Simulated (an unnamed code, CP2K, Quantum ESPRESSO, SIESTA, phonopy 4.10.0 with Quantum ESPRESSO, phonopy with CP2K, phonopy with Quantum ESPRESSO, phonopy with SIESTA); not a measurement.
## SiC (Moissanite 3C): phonons from several programs

Aim: the phonons of SiC (Moissanite 3C) from the forces of several programs and bases.

Program: Quantum ESPRESSO 7.5. Level of theory: DFT PBE, scalar-relativistic, plane waves, SSSP efficiency pseudopotentials (first level). Results are calculated unless marked as measured.

## (1) The structure

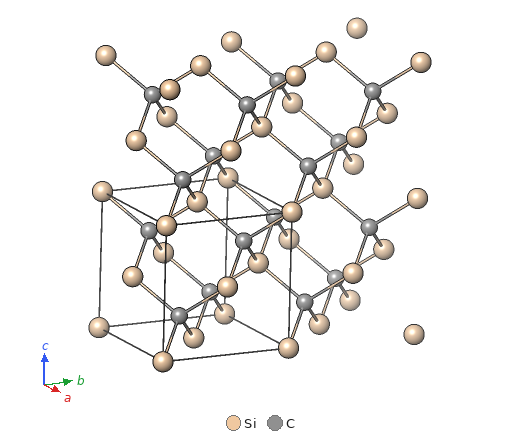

The cell as given, slightly off an axis (silicon light orange, carbon grey). 1×2×2 cells are drawn. This picture shows the conventional cell, with its axes. Bonds to atoms that aren't drawn are left out. Some periodic images of atoms are drawn too.

## (2) A first look

A cheap run with smearing and empty bands tells whether the crystal has a gap, which sets the smearing width and the k meshes later on.

This step: DFT PBE, scalar-relativistic, plane waves, PAW; PAW set soft_1 (unnamed code).

Input file input.yaml:

```yaml
crystal:
  lattice:
    - [0.0, 2.179, 2.179]
    - [2.179, 0.0, 2.179]
    - [2.179, 2.179, 0.0]
  atoms:
    - { symbol: Si, position: [0.0, 0.0, 0.0] }
    - { symbol: C, position: [0.25, 0.25, 0.25] }
kpoints:
  mp_grid: { grid: [8, 8, 8] }
hamiltonian:
  xc: pbe
  pseudopotentials: { kind: paw, paw: { folder: soft_1 } }
scf:
  occupations: { method: gaussian, width: 0.1 }
output:
  forces: true
  stress: true
  eigenvalues: true
```

Command:

```sh
$ dft run input.yaml --threads 4 --pin off --max-ram 9216MiB --backend cpu --events-out ev --progress --plain --runs-dir out
```

Numbers of over 12 decimals in the logs are rounded to 6 here.

The log of the run:

```text
Engine: dft, aarch64-unknown-linux-gnu
Pseudopotentials: kind: paw
Pseudopotential: Si, paw, valence charge 4, recommended cutoff 420 eV (normal), soft_1/Si.paw
Pseudopotential: C, paw, valence charge 4, recommended cutoff 420 eV (normal), soft_1/C.paw
Functional definition: PBE
  parameter kappa = 0.804
  parameter beta = 0.066725
  exchange = pbe_x(kappa = kappa, mu = beta*pi^2/3)
  correlation = pbe_c(beta = beta)
Crystal: 2 atoms, lattice volume = 20.692 Å³
Basis set: ecut = 420 eV, 411 PW (Γ), exchange–correlation on 48×48×48 points (8 copies of the dense FFT grid, shifted against one another)
Bands: 8, of which v1, the nominal top of the filled ones, is band 4 counted from 1 (3 counted from 0)
Symmetry: 24 space group operations
Space group: F-43m (ITA 216), of the structure as read, at distance tolerance 2.7e-5 Å
k-points: 29 of 512 (time reversal used)
[...]
E_aug_tail   = 0.000051  (compensation charges beyond the density's cutoff)
  E_ewald      = -284.783780
  E_smearing   = -0.000000  (= −TS)
  E_closure    = -0.000000  (closes the sum)
  Σ components = -887.158611   (vs F -887.158611, Δ=0.00e0)
--- Forces (eV/Å), atoms counted from 1 ---
  atom   1  Si     0.00000000    -0.00000000     0.00000000
  atom   2  C     -0.00000000     0.00000000     0.00000000
  max |Σ_I F_I| component: 7.40e-17 eV/Å
--- Stress (GPa, compression-positive) ---
        3.275902       0.000000      -0.000000
        0.000000       3.275902       0.000000
        0.000000       0.000000       3.275902
  P = ⅓ Tr σ = 3.2759 GPa (32.759 kbar)
--- Band table (eV; the first three rows and the last of 29) ---
  k-point 0: bands = ["-5.9257", "9.4826", "9.4826", "9.4826", "15.6875", "16.7877", "16.7877", "16.7877"]
  k-point 1: bands = ["-5.6212", "7.9977", "9.2813", "9.2813", "15.9374", "17.1382", "17.1382", "17.3039"]
  k-point 2: bands = ["-4.7306", "5.1882", "8.8755", "8.8755", "15.4611", "17.3879", "17.3879", "18.8171"]
  k-point 28: bands = ["-0.6762", "2.4558", "4.4919", "4.7926", "14.6899", "18.9131", "18.9344", "19.2533"]
[key lines of the parts left out:]
SCF converged after 7 iterations
Free energy (F): -887.158611 eV
Fermi energy:    10.162125 eV
```

Run time: 0.29 s. Hardware: 4 threads of Arm Neoverse V2, shared host; peak memory 0.24 GiB.

Worked out from the results:

```
pressure          : 3.276 GPa
gap on the k-mesh : 1.359 eV
volume per atom   : 10.35 Å³
```

A gap of 1.4 eV opens on this mesh, so the crystal is taken as an insulator; the start stands at 3.3 GPa.

## (3) The level's own cell, Quantum ESPRESSO PBE

A level has its own equilibrium cell, which is sought here; levels that aren't relaxed below take the first one's cell. Plane waves with SSSP efficiency potentials: the basis doesn't move with the atoms and converges with the cutoff.

This step: DFT PBE, scalar-relativistic, plane waves, SSSP efficiency pseudopotentials (Quantum ESPRESSO 7.5).

Input file relax.py:

```python
import os
import numpy as np
from ase.io import read, write
from ase.calculators.espresso import Espresso, EspressoProfile
from ase.constraints import FixSymmetry
from ase.optimize import BFGS
from ase.filters import FrechetCellFilter

def calculator(label):
    return Espresso(profile=EspressoProfile(command='mpirun -n 4 pw.x -nk 4', pseudo_dir=os.path.abspath('pseudo')), directory=label,
                    pseudopotentials={'Si': 'Si.upf', 'C': 'C.upf'}, kpts=(10, 10, 10),
                    input_data=dict(ecutwfc=81.0, ecutrho=648.0, occupations='smearing', smearing='gaussian', degauss=0.002, conv_thr=1e-10,
                                    mixing_beta=0.7, electron_maxstep=200, tprnfor=True, tstress=True))

atoms = read('POSCAR')
atoms.set_constraint(FixSymmetry(atoms, symprec=1e-3))
atoms.calc = calculator('relax')
opt = BFGS(FrechetCellFilter(atoms), trajectory='relax.traj')
if not opt.run(fmax=0.002, steps=80):
    raise RuntimeError('relaxation not converged')
print('cell', atoms.cell.cellpar().round(4), 'volume per atom', round(atoms.get_volume() / len(atoms), 4))
```

Input file POSCAR:

```
Si C 
 1.0000000000000000
     0.0000000000000000    2.1789999999999998    2.1789999999999998
     2.1789999999999998    0.0000000000000000    2.1789999999999998
     2.1789999999999998    2.1789999999999998    0.0000000000000000
 Si  C  
   1   1
Direct
  0.0000000000000000  0.0000000000000000 -0.0000000000000000
  0.2500000000000000  0.2500000000000000  0.2500000000000000
```

Command:

```sh
$ python relax.py
```

The log of the run:

```text
[clock times left out]
Step          Energy          fmax
BFGS:    0     -406.719509        0.228143
BFGS:    1     -406.721405        0.158002
BFGS:    2     -406.723188        0.002403
BFGS:    3     -406.723188        0.000019
cell [ 3.0981  3.0981  3.0981 60.     60.     60.    ] volume per atom 10.5136
```

Step by step:

```csv
step,energy less that of the first step (eV),volume (Å³)
1,0.0000,20.69
2,-0.0019,20.79
3,-0.0037,21.02
4,-0.0037,21.03
```

```csv
"conventional cell, symmetrised",before,after,change
a (Å),4.358,4.381,+0.5 %
b (Å),4.358,4.381,+0.5 %
c (Å),4.358,4.381,+0.5 %
volume (Å³/atom),10.35,10.51,+1.6 %
```

The relaxed structure:

```xyz
2
Lattice="0.0000 2.1907 2.1907 2.1907 0.0000 2.1907 2.1907 2.1907 0.0000" Properties=species:S:1:pos:R:3 pbc="T T T"
Si    0.0000    0.0000    0.0000
C     1.0954    1.0954    1.0954
```

Worked out from the results:

* volume per atom: 10.51 Å³

The cutoff is raised for this step, since the stress converges more slowly than the forces and a low one would shrink the cell.

## (4) Displaced cells, Quantum ESPRESSO PBE (own cell)

Moving one atom of a 2×2×2 supercell by 0.02 Å and reading all forces gives a row of force constants; symmetry keeps the number of cells small.

Input file forces.py:

```python
import os
import numpy as np
from ase.io import read, write
from ase.calculators.espresso import Espresso, EspressoProfile
from glob import glob

def calculator(label):
    return Espresso(profile=EspressoProfile(command='mpirun -n 4 pw.x -nk 4', pseudo_dir=os.path.abspath('pseudo')), directory=label,
                    pseudopotentials={'Si': 'Si.upf', 'C': 'C.upf'}, kpts=(5, 5, 5),
                    input_data=dict(ecutwfc=60.0, ecutrho=480.0, occupations='smearing', smearing='gaussian', degauss=0.002, conv_thr=1e-10,
                                    mixing_beta=0.7, electron_maxstep=200, tprnfor=True, tstress=False))

forces = []
for name in sorted(glob('POSCAR-*')):
    atoms = read(name, format='vasp')
    atoms.calc = calculator(name.replace('POSCAR', 'disp'))
    forces.append(atoms.get_forces())
    print(name, 'energy', round(atoms.get_potential_energy(), 6), 'eV  largest force', round(float(abs(forces[-1]).max()), 5), 'eV/A', flush=True)
np.save('forces.npy', np.array(forces))
```

Input file POSCAR:

```
Si C 
 1.0000000000000000
     0.0000000000000000    2.1907046000000006    2.1907046000000014
     2.1907046000000001    0.0000000000000000    2.1907046000000010
     2.1907046000000001    2.1907046000000006    0.0000000000000000
 Si  C  
   1   1
Direct
  0.0000000000000000 -0.0000000000000000  0.0000000000000000
  0.2499999999999999  0.2500000000000001  0.2500000000000001
```

Input file displace.py:

```python
import phonopy
from phonopy.interface.calculator import read_crystal_structure, write_supercells_with_displacements

cell, info = read_crystal_structure('POSCAR', interface_mode='vasp')
ph = phonopy.Phonopy(cell, supercell_matrix=[2, 2, 2], primitive_matrix='P')
ph.generate_displacements(distance=0.02)
write_supercells_with_displacements('vasp', ph.supercell, ph.supercells_with_displacements)
ph.save('phonopy_disp.yaml')
print(len(ph.supercells_with_displacements), 'displaced supercells of', len(ph.supercell), 'atoms')
```

Command:

```sh
$ python displace.py
$ python forces.py
```

The log of the run:

```text
POSCAR-001 energy -3253.754401 eV  largest force 0.35636 eV/A
POSCAR-002 energy -3253.754936 eV  largest force 0.31846 eV/A
```

The largest force components lie between 0.32 and 0.36 eV/Å. The forces are taken at 60 Ry, well under the cutoff of the relaxation, so they carry a larger basis error.

## (5) From forces to phonons, Quantum ESPRESSO PBE (own cell)

Forces over shifts give the constants, symmetry fills in the rest, and the drift of the forces is removed so that the acoustic modes vanish at Γ. Only wavevectors that fit the supercell are exact.

Input file phonons.py:

```python
import numpy as np
import phonopy

ph = phonopy.load('phonopy_disp.yaml', produce_fc=False, is_nac=False)
f = np.load('forces.npy')
ph.forces = f - f.mean(axis=1, keepdims=True)
ph.produce_force_constants()
ph.symmetrize_force_constants()
ph.run_mesh([2, 2, 2], is_gamma_center=True)
for q, w, x in zip(ph.mesh.qpoints, ph.mesh.weights, ph.mesh.frequencies):
    print('q', np.round(q, 4), 'weight', w, 'THz', np.round(x, 3))
ph.run_mesh([15, 15, 15], is_gamma_center=True)
ph.run_thermal_properties(temperatures=[100, 300], cutoff_frequency=0.05)
for t, F, S, C in zip(*ph.thermal_properties.thermal_properties):
    print(f'T {t:.0f} K  F {F:.3f} kJ/mol  S {S:.3f} J/K/mol  Cv {C:.3f} J/K/mol')
```

Command:

```sh
$ python phonons.py
```

The log of the run:

```text
q [0. 0. 0.] weight 1 THz [-0.     0.     0.    23.256 23.256 23.256]
q [-0.5  0.   0. ] weight 4 THz [ 7.744  7.744 18.013 22.437 22.437 24.392]
q [-0.5 -0.5  0. ] weight 3 THz [10.795 10.795 18.657 22.239 22.239 24.097]
T 100 K  F 20.591 kJ/mol  S 1.797 J/K/mol  Cv 4.924 J/K/mol
T 300 K  F 18.752 kJ/mol  S 17.945 J/K/mol  Cv 27.755 J/K/mol
```

Numbers from this step:

* share of modes beyond 3i cm⁻¹ on the dense interpolated mesh: 0
* lowest frequency on the path: 0 cm⁻¹
* highest optical zone-centre mode (no LO-TO term): 775.8 cm⁻¹
* lowest optical zone-centre mode: 775.8 cm⁻¹
* lowest mode on the q mesh (acoustic ones at the zone centre apart): 258.3 cm⁻¹

No LO-TO term; unit eigenvectors of the mass-weighted matrix. Modes at Γ, with each element's share of the kinetic energy:

```csv
mode,frequency (cm⁻¹),symmetry,Si %,C %
1,0.0,T2,70,30
2,0.0,T2,70,30
3,0.0,T2,70,30
4,775.8,T2,30,70
5,775.8,T2,30,70
6,775.8,T2,30,70
```

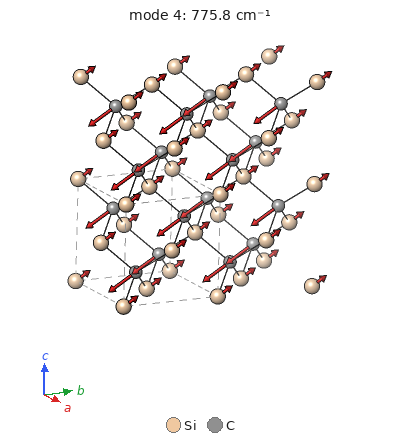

Displacement patterns of mode 4 at Γ; arrows are exaggerated. Bonds to atoms that aren't drawn are left out. 1×2×2 conventional cells are drawn. Some periodic images of atoms are drawn too.

Frequencies (cm⁻¹) at each irreducible wavevector; negative means imaginary. Frequencies by wavevector:

```csv
q (fractions),star,mode 1,mode 2,mode 3,mode 4,mode 5,mode 6
0 0 0,1,0,0,0,775.8,775.8,775.8
-0.5 0 0,4,258.3,258.3,600.8,748.4,748.4,813.6
-0.5 -0.5 0,3,360.1,360.1,622.3,741.8,741.8,803.8
```

Phonopy, no LO-TO term. The phonon branches at the labelled points (cm⁻¹):

```csv
point,branch 1,branch 2,branch 3,branch 4,branch 5,branch 6
Γ,0,0,0,776,776,776
X,360,360,622,742,742,804
U,334,457,566,740,754,796
jump to K,334,457,566,740,754,796
Γ,0,0,0,776,776,776
L,258,258,601,748,748,814
W,382,462,542,752,752,786
X,360,360,622,742,742,804
```

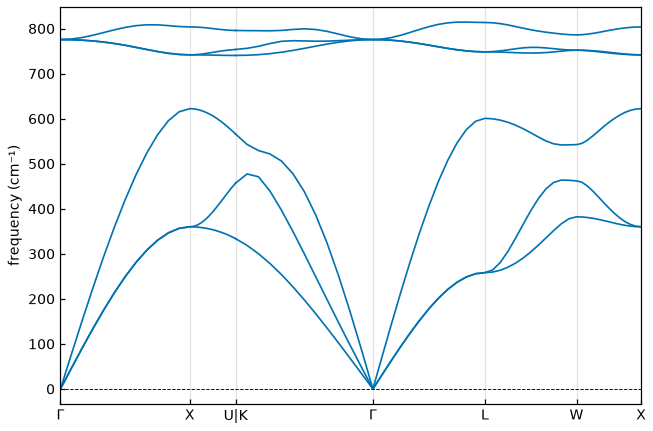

Phonon branches along the path.

The phonon density of states has structure finer than the step of the table below, so its rows give means over 50 cm⁻¹, whole bins alone (the curve runs from -10 to 849 cm⁻¹). Peaks (cm⁻¹: height): C 751.7: 0.0561, 800.3: 0.0406; Si 335.7: 0.00889, 551.8: 0.0119, 751.7: 0.0139, 800.3: 0.00545.

Phonopy on the run's constants, 21x21x21 mesh, Gaussian sigma 6.1 cm-1. Table of phonon density of states by wavenumber; means over each step; values in 1/cm⁻¹/cell:

```csv
wavenumber (cm⁻¹),C,Si
50,5.1e-5,1.2e-4
100,2.0e-4,4.9e-4
150,4.6e-4,0.00114
200,9.0e-4,0.00239
250,0.00184,0.00543
300,0.00225,0.00768
350,0.00189,0.00794
400,0.00108,0.00466
450,9.5e-4,0.00440
500,4.7e-4,0.00272
550,5.9e-4,0.00938
600,1.0e-4,0.00285
650,0,1.7e-5
700,1.4e-5,3.5e-6
750,0.0305,0.00797
800,0.0187,0.00280
```

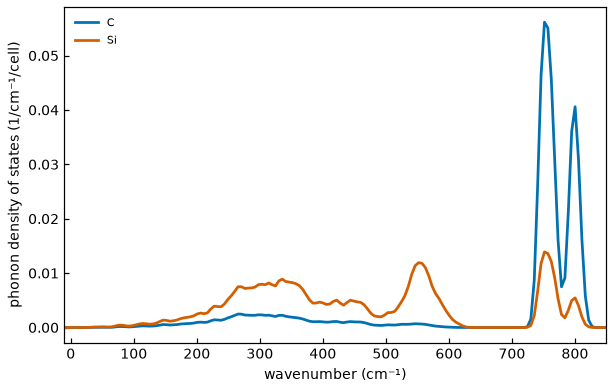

Phonon density of states against wavenumber.

The lowest mode on the 2×2×2 mesh, acoustic ones at Γ apart, lies at 258 cm⁻¹.

## (6) Relaxing the cell, CP2K PBE DZVP-MOLOPT-SR-GTH

A level has its own equilibrium cell, which is sought here; levels that aren't relaxed below take the first one's cell. Gaussian orbitals (DZVP-MOLOPT-SR-GTH) carry the states and a plane-wave grid the density; both limit the forces.

This step: DFT PBE, Gaussian and plane waves, DZVP-MOLOPT-SR-GTH basis, GTH pseudopotentials (CP2K 2026.2).

Input file relax.py:

```python
import os
import numpy as np
from ase.io import read, write
from ase.units import Rydberg
from ase.calculators.cp2k import CP2K
from ase.constraints import FixSymmetry
from ase.optimize import BFGS
from ase.filters import FrechetCellFilter

INP = '''&FORCE_EVAL
 &DFT
  &XC
   &XC_FUNCTIONAL PBE
   &END
  &END
  &MGRID
   REL_CUTOFF 60
  &END
  &QS
   EPS_DEFAULT 1E-12
  &END
  &KPOINTS
   SCHEME MONKHORST-PACK 10 10 10
   GAMMA_CENTERED T
  &END
  &SCF
   EPS_SCF 2E-8
   SCF_GUESS ATOMIC
   ADDED_MOS 8
   &DIAGONALIZATION
   &END
   &MIXING
    METHOD BROYDEN_MIXING
    ALPHA 0.2
    NBUFFER 10
   &END
   &SMEAR
    METHOD FERMI_DIRAC
    ELECTRONIC_TEMPERATURE 300
   &END
  &END
 &END
&END'''

def calculator(label):
    return CP2K(command='mpirun -n 4 cp2k.psmp -s', label=label, xc=None, basis_set='DZVP-MOLOPT-SR-GTH', basis_set_file='BASIS_MOLOPT',
                potential_file='GTH_POTENTIALS', pseudo_potential='GTH-PBE', cutoff=800 * Rydberg, max_scf=200,
                stress_tensor=True, print_level='MEDIUM', inp=INP)

atoms = read('POSCAR')
atoms.set_constraint(FixSymmetry(atoms, symprec=1e-3))
atoms.calc = calculator('relax')
opt = BFGS(FrechetCellFilter(atoms), trajectory='relax.traj')
if not opt.run(fmax=0.002, steps=80):
    raise RuntimeError('relaxation not converged')
print('cell', atoms.cell.cellpar().round(4), 'volume per atom', round(atoms.get_volume() / len(atoms), 4))
```

POSCAR is that of step 4.

Command:

```sh
$ python relax.py
```

The log of the run:

```text
[clock times left out]
Step          Energy          fmax
BFGS:    0     -262.497283        0.078688
BFGS:    1     -262.497510        0.055439
BFGS:    2     -262.497732        0.000297
cell [ 3.0922  3.0922  3.0922 60.     60.     60.    ] volume per atom 10.4538
```

Relaxation path:

```csv
step,energy less that of the first step (eV),volume (Å³)
1,0.0000,21.03
2,-0.0002,20.99
3,-0.0004,20.91
```

```csv
"conventional cell, symmetrised",before,after,change
a (Å),4.381,4.373,-0.2 %
b (Å),4.381,4.373,-0.2 %
c (Å),4.381,4.373,-0.2 %
volume (Å³/atom),10.51,10.45,-0.6 %
```

The relaxed structure:

```xyz
2
Lattice="0.0000 2.1865 2.1865 2.1865 0.0000 2.1865 2.1865 2.1865 0.0000" Properties=species:S:1:pos:R:3 pbc="T T T"
Si    0.0000    0.0000    0.0000
C     1.0933    1.0933    1.0933
```

Numbers from this step:

| Quantity | Value |
| --- | --- |
| volume per atom | 10.45 Å³ |

Its volume is 0.6 % below that of the first level.

## (7) Forces on displaced supercells, CP2K PBE DZVP-MOLOPT-SR-GTH (own cell)

Input file forces.py:

```python
import os
import numpy as np
from ase.io import read, write
from ase.units import Rydberg
from ase.calculators.cp2k import CP2K
from glob import glob

INP = '''&FORCE_EVAL
 &DFT
  &XC
   &XC_FUNCTIONAL PBE
   &END
  &END
  &MGRID
   REL_CUTOFF 60
  &END
  &QS
   EPS_DEFAULT 1E-12
  &END
  &KPOINTS
   SCHEME MONKHORST-PACK 2 2 2
   GAMMA_CENTERED T
  &END
  &SCF
   EPS_SCF 2E-8
   SCF_GUESS ATOMIC
   ADDED_MOS 32
   &DIAGONALIZATION
   &END
   &MIXING
    METHOD BROYDEN_MIXING
    ALPHA 0.2
    NBUFFER 10
   &END
   &SMEAR
    METHOD FERMI_DIRAC
    ELECTRONIC_TEMPERATURE 300
   &END
  &END
 &END
&END'''

def calculator(label):
    return CP2K(command='mpirun -n 4 cp2k.psmp -s', label=label, xc=None, basis_set='DZVP-MOLOPT-SR-GTH', basis_set_file='BASIS_MOLOPT',
                potential_file='GTH_POTENTIALS', pseudo_potential='GTH-PBE', cutoff=800 * Rydberg, max_scf=200,
                stress_tensor=False, print_level='MEDIUM', inp=INP)

forces = []
for name in sorted(glob('POSCAR-*')):
    atoms = read(name, format='vasp')
    atoms.calc = calculator(name.replace('POSCAR', 'disp'))
    forces.append(atoms.get_forces())
    print(name, 'energy', round(atoms.get_potential_energy(), 6), 'eV  largest force', round(float(abs(forces[-1]).max()), 5), 'eV/A', flush=True)
    atoms.calc.close()
np.save('forces.npy', np.array(forces))
```

Input file POSCAR:

```
Si C 
 1.0000000000000000
     0.0000000000000000    2.1865411000000003    2.1865410999999999
     2.1865410999999995    0.0000000000000000    2.1865411000000003
     2.1865410999999995    2.1865410999999999    0.0000000000000000
 Si  C  
   1   1
Direct
  0.0000000000000000  0.0000000000000000  0.0000000000000000
  0.2500000000000001  0.2500000000000000  0.2500000000000000
```

displace.py is that of step 4.

Command:

```sh
$ python displace.py
$ python forces.py
```

The log of the run:

```text
POSCAR-001 energy -2098.967961 eV  largest force 0.36744 eV/A
POSCAR-002 energy -2098.968688 eV  largest force 0.31604 eV/A
```

Numbers from this step:

```
net force left over, by displaced cell : 0, 8.00e-5 eV/Å
```

The largest force components lie between 0.32 and 0.37 eV/Å.

(Part 1 of 2 ends here.)

[Host names and launcher messages were left out of these logs when they were recorded.]

[Logs are printed without paths, hosts, clocks, repeated set-up lines and the standing remarks that a program may print on its own settings, such as how far it seeks lower states.]

[Hosts, paths, dates, database ids (printed as entryN), source tags and the programs' standing remarks are cut or masked in the printed files.]
